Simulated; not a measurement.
# Counting the atoms in a cell of KF

Carobbiite (KF) (space group Fm3̄m, No. 225); a = 5.318 Å. Cell and atoms were relaxed with r²SCAN.

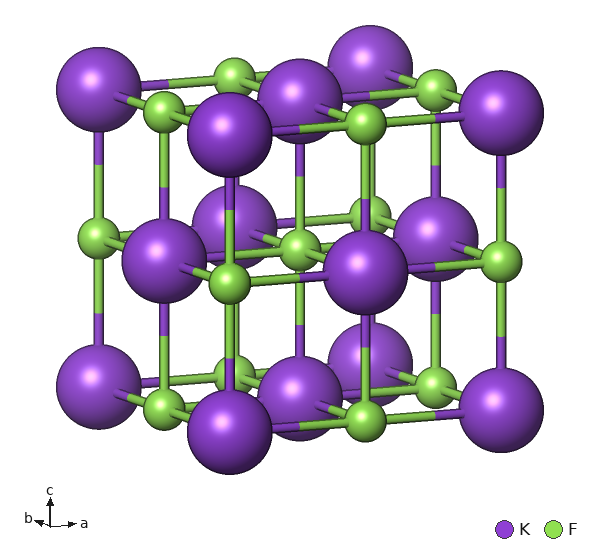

The picture shows more atoms than one cell owns: a corner is shared by eight cells, an edge by four and a face by two. That gives:

| element | place | drawn | share of each | atoms |
| --- | --- | --- | --- | --- |
| K | at a corner | 8 | 1/8 | 1 |
| K | on a face | 6 | 1/2 | 3 |
| F | on an edge | 12 | 1/4 | 3 |
| F | inside | 1 | 1 | 1 |

So the cell holds 4 K and 4 F, which is four formula units of KF.

Its volume is 150.36 Å³ and the atoms in it weigh 232.39 u, so the density is 232.39 × 1.6605 / 150.36 = 2.57 g/cm³.

Run time: 2.5 s on 2 threads of Arm Neoverse V1, shared host (cell relaxation, r2SCAN, KF, 2 atoms, k-mesh 6×6×6, cutoff 500 eV).
